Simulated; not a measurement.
# From density of states to photoemission: 1T-PtS₂ monolayer stretched by 1 %

1T-PtS₂ monolayer stretched by 1 %; a = 3.579 Å in the plane. Calculated with the PBEsol functional (a plane-wave cutoff of 420 eV and 12 × 12 × 1 k-points). Each shell's density of states is weighted with its atomic cross section and broadened (Gaussian of 0.6 eV, Lorentzian of 0.1 eV growing by 0.08 eV per eV of depth). Atoms further below the surface count less.

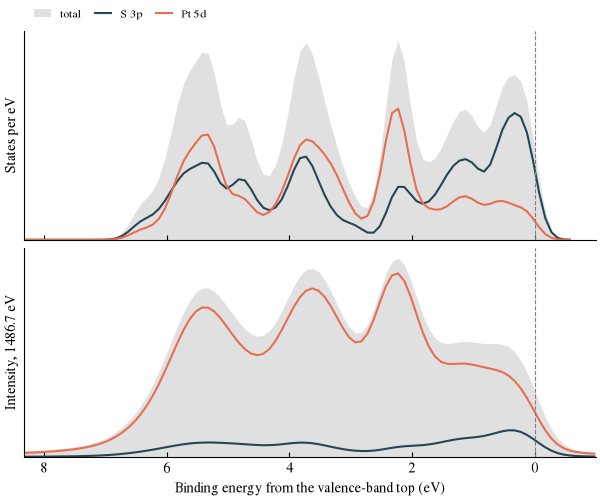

Of the filled states in the plot 46 % are Pt 5d, but they give 87 % of the intensity that these states yield at 1486.7 eV, since their cross section per electron is the larger one. In the plot the spectrum peaks at 2.2 eV (Pt 5d, 92 %), 3.6 eV (Pt 5d, 89 %) and 5.3 eV (Pt 5d, 88 %). Deeper filled states (mostly S 3s, near 13.0 eV) aren't shown.

Kohn–Sham levels stand in for ionisation energies here, which is an approximation. The run has no spin–orbit coupling, which matters for Pt.

Cost of the run (SCF, states at listed k-points and DOS, PBEsol, PtS2, 3 atoms, k-mesh 12×12×1, cutoff 420 eV): 3 s of wall time on 4 threads of Intel Xeon at 2.60GHz (Ice Lake), shared host.
